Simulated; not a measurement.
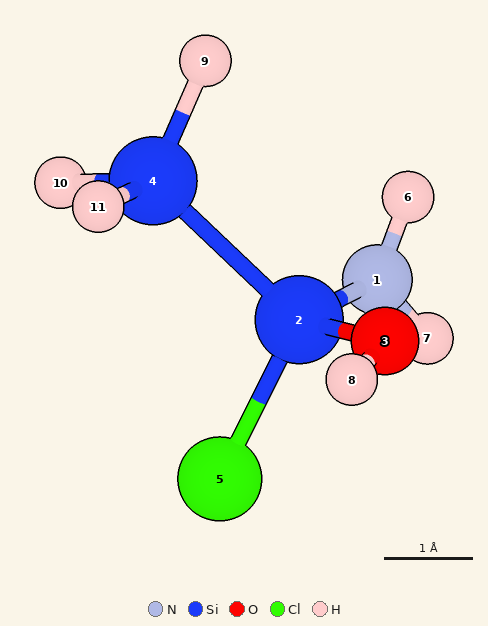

Fig. 1: The structure as given in the input (ball-and-stick view, seen at an oblique angle; atoms are numbered from 1 in the order of the input). Bond lengths as drawn: Cl–Si 2.07 Å, H–N 1.01 Å, H–O 0.96 Å, H–Si 1.49 Å, N–Si 1.70 Å, O–Si 1.64 Å and Si–Si 2.34 Å.

## Run report: Si2NH6ClO, molecular dynamics

The run: molecular dynamics of Si2NH6ClO. Method and program: RKS r2SCAN/def2-SVP.

The geometry comes from this level: PBE0-D4/def2-TZVP. Figures and captions count atoms from 1; the log counts them from 0 in places.

**Input file**
```yaml
crystal:
  periodic: [false, false, false]
  atoms:
    - {symbol: N, position_ang: [-0.564823, 1.586002, 0.760262]}
    - {symbol: Si, position_ang: [0.444447, 0.476764, -0.030234]}
    - {symbol: O, position_ang: [1.790011, 0.147188, 0.853935]}
    - {symbol: Si, position_ang: [-0.739730, -1.468554, -0.555823]}
    - {symbol: Cl, position_ang: [1.070607, 1.370152, -1.788660]}
    - {symbol: H, position_ang: [-1.147258, 1.291744, 1.527064]}
    - {symbol: H, position_ang: [-0.315723, 2.560090, 0.827180]}
    - {symbol: H, position_ang: [2.507766, -0.316217, 0.417656]}
    - {symbol: H, position_ang: [-1.425160, -1.990977, 0.659490]}
    - {symbol: H, position_ang: [-1.757831, -1.202344, -1.604484]}
    - {symbol: H, position_ang: [0.203095, -2.510846, -1.045686]}
basis:
  gaussian: {orbitals: def2-SVP}
hamiltonian: {xc: {name: r2SCAN}}
md: {timestep: 1 fs, n_steps: 30, ensemble: nvt_langevin, temperature: 1000, initial_velocities: maxwell_boltzmann, friction: 0.01, seed: 296}
```

Machine: 4 threads of Arm Neoverse V1, 23 GiB of memory available, shared host.

Launched with:
```bash
dft run in.yaml --threads 4 --pin off --events-out ev --progress --plain --max-ram 10444MiB
```

**What the program printed**
```
Functional definition: r2SCAN
  name "r2SCAN"
  cite "Furness, Kaplan, Ning, Perdew & Sun, J. Phys. Chem. Lett. 11, 8208 (2020) doi:10.1021/acs.jpclett.0c02405"
  cite "Furness, Kaplan, Ning, Perdew & Sun, J. Phys. Chem. Lett. 11, 9248 (2020) doi:10.1021/acs.jpclett.0c03077"
  parent r2scan
  parameter k0 = 0.174
  parameter k1 = 0.065
  parameter a1 = 4.9479
  exchange = r2scan_x(k0 = k0, k1 = k1, a1 = a1)
  correlation = r2scan_c
1250 factors; their error is unknown
mean field evaluation 1: about -31890.5758 eV, gradient 7.2e1 eV
mean field evaluation 2: about -31862.7530 eV, gradient 1.3e2 eV
mean field evaluation 4: about -31900.2977 eV, gradient 7.7e0 eV
mean field evaluation 8: about -31900.4213 eV, gradient 1.0e-1 eV
mean field evaluation 16: about -31900.3293 eV, gradient 1.2e-4 eV
mean field -31900.32931035 eV, -1172.3154793355 hartree, gradient 9.4e-6 eV, S^2 0.000000; 0 other end points of the search recorded, 0 dependent functions left out
the calculation of the forces begins
reference -31900.32932072 eV, -1172.3154797168 hartree; 33, 33 occupied and 79, 79 virtual orbitals, 1250 factors
md step     0: t =     0.00 fs  T =   909.1 K  F+E_penalty+E_count = -31900.32931035 eV  E_kin = 1.292600 eV  (29 SCF iters)
these checks for a lower state are left out or cut short: starts, cluster_reference, orbital_swaps, neighbouring_geometries, increment
1250 factors; their error is unknown
mean field -31900.19157337 eV, -1172.3104175947 hartree, gradient 1.5e-5 eV, S^2 0.000000; 0 other end points of the search recorded, 0 dependent functions left out
the calculation of the forces begins
reference -31900.19158372 eV, -1172.3104179752 hartree; 33, 33 occupied and 79, 79 virtual orbitals, 1250 factors
md step     1: t =     1.00 fs  T =   818.5 K  F+E_penalty+E_count = -31900.19157337 eV  E_kin = 1.163823 eV  (29 SCF iters)
[... from here on the SCF iterations and repeated set-up lines of each step are left out, up to the last step ...]
md step     2: t =     2.00 fs  T =   682.0 K  F+E_penalty+E_count = -31899.99377743 eV  E_kin = 0.969653 eV  (30 SCF iters)
md step     3: t =     3.00 fs  T =   620.9 K  F+E_penalty+E_count = -31899.97101422 eV  E_kin = 0.882871 eV  (30 SCF iters)
md step     4: t =     4.00 fs  T =   594.7 K  F+E_penalty+E_count = -31899.94927531 eV  E_kin = 0.845597 eV  (30 SCF iters)
md step     5: t =     5.00 fs  T =   535.8 K  F+E_penalty+E_count = -31899.79712494 eV  E_kin = 0.761894 eV  (30 SCF iters)
md step     6: t =     6.00 fs  T =   482.6 K  F+E_penalty+E_count = -31899.63850871 eV  E_kin = 0.686184 eV  (31 SCF iters)
md step     7: t =     7.00 fs  T =   394.7 K  F+E_penalty+E_count = -31899.60372438 eV  E_kin = 0.561177 eV  (29 SCF iters)
md step     8: t =     8.00 fs  T =   464.5 K  F+E_penalty+E_count = -31899.72431452 eV  E_kin = 0.660512 eV  (29 SCF iters)
md step     9: t =     9.00 fs  T =   556.0 K  F+E_penalty+E_count = -31899.89961256 eV  E_kin = 0.790505 eV  (31 SCF iters)
md step    10: t =    10.00 fs  T =   609.5 K  F+E_penalty+E_count = -31899.95188398 eV  E_kin = 0.866586 eV  (31 SCF iters)
md step    11: t =    11.00 fs  T =   525.8 K  F+E_penalty+E_count = -31899.83017136 eV  E_kin = 0.747570 eV  (30 SCF iters)
md step    12: t =    12.00 fs  T =   557.7 K  F+E_penalty+E_count = -31899.80573667 eV  E_kin = 0.792934 eV  (30 SCF iters)
md step    13: t =    13.00 fs  T =   605.6 K  F+E_penalty+E_count = -31899.92934346 eV  E_kin = 0.861034 eV  (31 SCF iters)
md step    14: t =    14.00 fs  T =   591.7 K  F+E_penalty+E_count = -31899.97093559 eV  E_kin = 0.841271 eV  (30 SCF iters)
md step    15: t =    15.00 fs  T =   562.9 K  F+E_penalty+E_count = -31899.89001591 eV  E_kin = 0.800323 eV  (30 SCF iters)
md step    16: t =    16.00 fs  T =   545.5 K  F+E_penalty+E_count = -31899.80625625 eV  E_kin = 0.775659 eV  (31 SCF iters)
md step    17: t =    17.00 fs  T =   498.3 K  F+E_penalty+E_count = -31899.79596526 eV  E_kin = 0.708538 eV  (30 SCF iters)
md step    18: t =    18.00 fs  T =   614.2 K  F+E_penalty+E_count = -31899.87084796 eV  E_kin = 0.873298 eV  (30 SCF iters)
md step    19: t =    19.00 fs  T =   611.9 K  F+E_penalty+E_count = -31899.88030210 eV  E_kin = 0.870029 eV  (29 SCF iters)
md step    20: t =    20.00 fs  T =   491.2 K  F+E_penalty+E_count = -31899.74456507 eV  E_kin = 0.698442 eV  (30 SCF iters)
md step    21: t =    21.00 fs  T =   461.6 K  F+E_penalty+E_count = -31899.71374984 eV  E_kin = 0.656362 eV  (30 SCF iters)
md step    22: t =    22.00 fs  T =   533.4 K  F+E_penalty+E_count = -31899.83293403 eV  E_kin = 0.758374 eV  (30 SCF iters)
md step    23: t =    23.00 fs  T =   528.0 K  F+E_penalty+E_count = -31899.83196722 eV  E_kin = 0.750802 eV  (30 SCF iters)
md step    24: t =    24.00 fs  T =   389.2 K  F+E_penalty+E_count = -31899.70168327 eV  E_kin = 0.553374 eV  (30 SCF iters)
md step    25: t =    25.00 fs  T =   300.3 K  F+E_penalty+E_count = -31899.60423247 eV  E_kin = 0.426915 eV  (30 SCF iters)
md step    26: t =    26.00 fs  T =   372.9 K  F+E_penalty+E_count = -31899.63476448 eV  E_kin = 0.530252 eV  (30 SCF iters)
md step    27: t =    27.00 fs  T =   453.5 K  F+E_penalty+E_count = -31899.74488002 eV  E_kin = 0.644809 eV  (30 SCF iters)
md step    28: t =    28.00 fs  T =   527.6 K  F+E_penalty+E_count = -31899.79066881 eV  E_kin = 0.750159 eV  (30 SCF iters)
md step    29: t =    29.00 fs  T =   408.2 K  F+E_penalty+E_count = -31899.67154727 eV  E_kin = 0.580365 eV  (30 SCF iters)
these checks for a lower state are left out or cut short: starts, cluster_reference, orbital_swaps, neighbouring_geometries, increment
1250 factors; their error is unknown
mean field -31899.66695039 eV, -1172.2911380559 hartree, gradient 1.6e-5 eV, S^2 0.000000; 0 other end points of the search recorded, 0 dependent functions left out
the calculation of the forces begins
reference -31899.66696058 eV, -1172.2911384304 hartree; 33, 33 occupied and 79, 79 virtual orbitals, 1250 factors
1250 factors; their error is unknown
mean field evaluation 256: about -31899.7327 eV, gradient 3.6e0 eV
mean field -31899.66695039 eV, -1172.2911380559 hartree, gradient 1.6e-5 eV, S^2 0.000000; 1 other end points of the search recorded, 0 dependent functions left out
the calculation of the forces begins
reference -31899.66696058 eV, -1172.2911384304 hartree; 33, 33 occupied and 79, 79 virtual orbitals, 1250 factors
md step    30: t =    30.00 fs  T =   410.2 K  F+E_penalty+E_count = -31899.66695039 eV  E_kin = 0.583189 eV  (29 SCF iters)
```

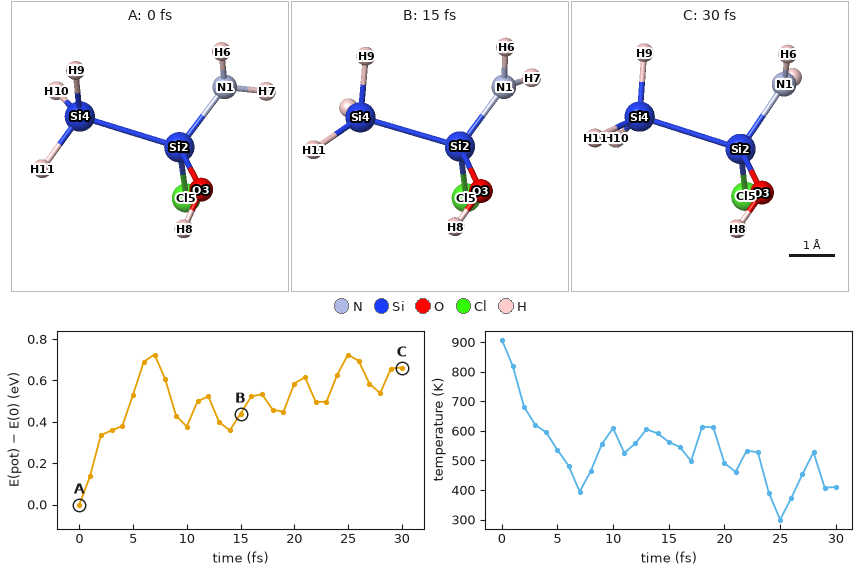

Fig. 2: Frames of the molecular dynamics (ball-and-stick, seen at a tilt) above the curves, on which the letters mark them. The trajectory kept here has 31 frames over 30 fs. The temperature starts at 909 K, ranges from 300 to 909 K and averages 482 K over the second half. The potential energy ends 0.662 eV above its first value. After an unweighted best fit of the last frame on the first, the root-mean-square displacement is 0.55 Å.

```
Total energy: -31899.66696058 eV, -1172.2911384304 hartree
Atom 0 at    -0.587233     1.666200     0.710506 Å, force     4.520174    -1.854259    -3.028988 eV/Å
Atom 1 at     0.511318     0.501119    -0.017808 Å, force    -0.001243    -0.594070     1.306002 eV/Å
Atom 2 at     1.865448     0.069509     0.932378 Å, force    -0.585524     0.321212    -0.785768 eV/Å
Atom 3 at    -0.790562    -1.387742    -0.618049 Å, force     1.271422     0.142350    -0.029881 eV/Å
Atom 4 at     1.116233     1.375642    -1.786033 Å, force     0.130553     0.257277    -0.261093 eV/Å
Atom 5 at    -1.036435     1.489936     1.515009 Å, force    -2.379580    -0.497736     3.610325 eV/Å
Atom 6 at    -0.893243     2.340079     0.081862 Å, force    -1.016228     1.764181    -0.955798 eV/Å
Atom 7 at     2.466150    -0.565420     0.485524 Å, force    -0.542161     0.464199     0.335849 eV/Å
Atom 8 at    -2.056157    -1.146365     0.008000 Å, force    -1.254408     0.096602     0.379364 eV/Å
Atom 9 at    -0.796835    -1.234512    -2.062655 Å, force    -0.431911     0.104756    -0.902127 eV/Å
Atom 10 at    -0.422266    -2.809273    -0.430848 Å, force     0.288907    -0.204511     0.332114 eV/Å
Dipole moment:    -0.160135    -0.072978     0.139832 e Å
```

**Trajectory as extended XYZ (Å, eV, eV/Å), 9 of the 31 frames kept, from step=0 to step=30**
```
11
Properties=species:S:1:pos:R:3:forces:R:3 step=0 time_fs=0.0 energy=-31900.32931 temperature=909.1
N    -0.5648    1.5860    0.7603   -0.1349  -0.0396  -0.1168
Si    0.4444    0.4768   -0.0302   -0.4224  -0.2200  -0.2383
O     1.7900    0.1472    0.8539    0.3652   0.0003   0.5127
Si   -0.7397   -1.4686   -0.5558    0.0826   0.1483   0.0500
Cl    1.0706    1.3702   -1.7887    0.1139   0.1635  -0.3652
H    -1.1473    1.2917    1.5271   -0.2313  -0.0825   0.2882
H    -0.3157    2.5601    0.8272    0.0893   0.3713   0.0398
H     2.5078   -0.3162    0.4177    0.2386  -0.1686  -0.1142
H    -1.4252   -1.9910    0.6595   -0.0674  -0.0689   0.1065
H    -1.7578   -1.2023   -1.6045   -0.1075   0.0088  -0.1061
H     0.2031   -2.5108   -1.0457    0.0740  -0.1126  -0.0566
11
Properties=species:S:1:pos:R:3:forces:R:3 step=4 time_fs=4.0 energy=-31899.94927 temperature=594.7
N    -0.5633    1.5745    0.7485    0.0737   0.4013  -0.2395
Si    0.4528    0.4801   -0.0089   -1.3012  -0.3243  -1.5921
O     1.7628    0.1327    0.8414    2.4656  -0.8291   0.7384
Si   -0.7255   -1.4565   -0.5682   -1.5792  -0.0419   0.0733
Cl    1.0763    1.3699   -1.7822    0.1160   0.1592  -0.2895
H    -1.1579    1.1947    1.4740   -0.2155   0.7574   0.2608
H    -0.3621    2.5751    0.6323   -0.5777  -0.4745   0.6107
H     2.4418   -0.3625    0.3360   -0.3652   0.3205   0.5501
H    -1.6799   -1.8304    0.6303    0.8693   0.0886  -0.7224
H    -1.8009   -1.0201   -1.6496    1.0817  -0.5999   0.5959
H     0.1794   -2.6495   -0.9230   -0.5674   0.5426   0.0143
11
Properties=species:S:1:pos:R:3:forces:R:3 step=8 time_fs=8.0 energy=-31899.72431 temperature=464.5
N    -0.5561    1.5681    0.7388   -2.2847   0.6050   2.2047
Si    0.4474    0.4838    0.0028   -0.9680  -0.7865  -2.1614
O     1.7547    0.1259    0.8379    1.9457  -0.2800   1.4875
Si   -0.7260   -1.4473   -0.5798   -1.6264   0.5842   0.6418
Cl    1.0822    1.3683   -1.7814    0.0576   0.1596  -0.1873
H    -1.2202    1.1821    1.5237    1.6221   1.6937  -2.0453
H    -0.4870    2.5823    0.5048   -0.5140  -1.1001   0.7497
H     2.3776   -0.3872    0.3220    0.5055  -0.3043   0.0168
H    -1.7934   -1.6571    0.5457    0.8234  -0.1066  -0.4633
H    -1.6871   -0.9132   -1.6581    0.6634  -0.6786   0.0350
H     0.0539   -2.7217   -0.7633   -0.2246   0.2135  -0.2783
11
Properties=species:S:1:pos:R:3:forces:R:3 step=11 time_fs=11.0 energy=-31899.83017 temperature=525.8
N    -0.5641    1.5750    0.7389    1.6515   0.5266  -1.8434
Si    0.4388    0.4868   -0.0042    0.0709  -0.9479  -1.4939
O     1.7717    0.1211    0.8444    1.1764  -0.1484   0.7932
Si   -0.7333   -1.4393   -0.5834   -0.2010   0.6813   0.9384
Cl    1.0894    1.3693   -1.7811   -0.0001   0.1848  -0.1847
H    -1.1401    1.3078    1.4387   -2.4972  -0.8855   2.9388
H    -0.6211    2.5190    0.4647   -0.1376   1.3828  -0.2808
H     2.3640   -0.4284    0.3165    0.2408  -0.1044   0.1884
H    -1.8051   -1.5289    0.4349   -0.0963  -0.3177   0.5293
H    -1.5471   -0.8964   -1.6480   -0.3299  -0.1578  -1.2504
H    -0.0517   -2.7422   -0.6983    0.1226  -0.2139  -0.3350
11
Properties=species:S:1:pos:R:3:forces:R:3 step=15 time_fs=15.0 energy=-31899.89002 temperature=562.9
N    -0.5668    1.5922    0.7242   -2.7368   1.6122   2.3955
Si    0.4365    0.4920   -0.0241    1.3593  -1.1586  -0.2117
O     1.8071    0.1133    0.8655    0.1532  -0.1353  -0.3571
Si   -0.7371   -1.4346   -0.5840    0.1193   0.5074  -0.5326
Cl    1.1046    1.3672   -1.7882   -0.0332   0.2143  -0.2012
H    -1.2217    1.4121    1.5658    1.6454  -0.0426  -1.8660
H    -0.7782    2.5595    0.4177    0.5585  -0.8803  -0.0563
H     2.3866   -0.4895    0.3531   -0.3266   0.3856   0.4846
H    -1.8528   -1.4015    0.3298   -0.8018  -0.2996   0.8828
H    -1.3742   -0.8817   -1.8163    0.0201  -0.4685  -0.3844
H    -0.1669   -2.8224   -0.6594    0.0426   0.2654  -0.1537
11
Properties=species:S:1:pos:R:3:forces:R:3 step=19 time_fs=19.0 energy=-31899.88030 temperature=611.9
N    -0.5920    1.6225    0.7211    0.2889   0.8366  -0.8742
Si    0.4493    0.4950   -0.0434    1.1092  -0.6443   1.1357
O     1.8338    0.1036    0.8851   -1.1886   0.7744  -0.2564
Si   -0.7448   -1.4320   -0.5968   -1.2112   0.6617  -0.7647
Cl    1.1108    1.3639   -1.7880    0.0567   0.3242  -0.3977
H    -1.1483    1.4830    1.5306   -0.4088  -0.7580   1.0233
H    -0.8713    2.5435    0.3669    0.6005  -0.4389  -0.3206
H     2.4236   -0.4997    0.4243    0.1344  -0.1883  -0.0954
H    -1.9693   -1.2956    0.3284    0.4458  -0.3187  -0.4484
H    -1.1821   -0.8965   -2.0271    0.1414  -0.8498   1.0424
H    -0.2765   -2.8814   -0.6093    0.0317   0.6011  -0.0440
11
Properties=species:S:1:pos:R:3:forces:R:3 step=22 time_fs=22.0 energy=-31899.83293 temperature=533.4
N    -0.5995    1.6512    0.7149    1.4246  -0.7368  -1.1899
Si    0.4645    0.4971   -0.0481    0.7382  -0.4767   1.6900
O     1.8429    0.0962    0.9010   -0.6239   0.1893  -0.8267
Si   -0.7579   -1.4224   -0.6063   -1.1624   0.3460  -0.3215
Cl    1.1123    1.3638   -1.7878    0.1188   0.3769  -0.5171
H    -1.0940    1.4961    1.5579   -0.5433  -0.3797   1.0373
H    -0.8895    2.5029    0.2666    0.0776   0.3401  -0.2914
H     2.4637   -0.5284    0.4610   -0.6696   0.5485   0.3541
H    -2.0317   -1.2320    0.3050    0.7804  -0.3282  -0.8415
H    -1.0198   -0.9719   -2.0816   -0.2246  -0.6175   0.8891
H    -0.3594   -2.9025   -0.5634    0.0843   0.7381   0.0176
11
Properties=species:S:1:pos:R:3:forces:R:3 step=26 time_fs=26.0 energy=-31899.63476 temperature=372.9
N    -0.5969    1.6653    0.7112   -0.4309   0.0076   0.4697
Si    0.4854    0.5001   -0.0444    0.4106  -0.5704   2.0249
O     1.8562    0.0797    0.9193   -1.7348   1.3024  -0.2930
Si   -0.7740   -1.4054   -0.6136    0.3139  -0.2052   0.2077
Cl    1.1139    1.3698   -1.7850    0.1854   0.4133  -0.5745
H    -1.1021    1.4603    1.6648    1.1520   0.8427  -2.7650
H    -0.9189    2.4810    0.0889    0.4328  -1.6255   1.7551
H     2.4452   -0.5266    0.4791    0.3796  -0.4935  -0.3294
H    -2.0157   -1.1647    0.1735   -0.2949  -0.1691  -0.1788
H    -0.8691   -1.1063   -2.0533   -0.5429  -0.0769  -0.4670
H    -0.4015   -2.8812   -0.5085    0.1291   0.5746   0.1504
11
Properties=species:S:1:pos:R:3:forces:R:3 step=30 time_fs=30.0 energy=-31899.66695 temperature=410.2
N    -0.5872    1.6662    0.7105    4.5202  -1.8543  -3.0290
Si    0.5113    0.5011   -0.0178   -0.0012  -0.5941   1.3060
O     1.8654    0.0695    0.9324   -0.5855   0.3212  -0.7858
Si   -0.7906   -1.3877   -0.6180    1.2714   0.1424  -0.0299
Cl    1.1162    1.3756   -1.7860    0.1306   0.2573  -0.2611
H    -1.0364    1.4899    1.5150   -2.3796  -0.4977   3.6103
H    -0.8932    2.3401    0.0819   -1.0162   1.7642  -0.9558
H     2.4661   -0.5654    0.4855   -0.5422   0.4642   0.3358
H    -2.0562   -1.1464    0.0080   -1.2544   0.0966   0.3794
H    -0.7968   -1.2345   -2.0627   -0.4319   0.1048  -0.9021
H    -0.4223   -2.8093   -0.4308    0.2889  -0.2045   0.3321
```

**Summary**

- outcome: finished
- mean temperature over the second half: 482 K
- trajectory: 30 steps, 30 fs
- ensemble: nvt_langevin
- temperature in the input: 1000 K
- time step: 1 fs
- potential energy (last step): −31899.6670 eV
- SCF solution under orbital rotations (last step): stable
- largest force (length of the vector) (last step): 5.748 eV/Å
- dipole moment (last step): 1.08 D
- wall time: 76 s (CPU time 4.8 min)
- peak memory: 0.54 GiB

So short a trajectory is not equilibrated. The logged temperature at the start can lie below the typed one, since it is counted over all degrees of freedom. The temperature stays far from the 1000 K of the thermostat over the second half: the run isn't equilibrated.
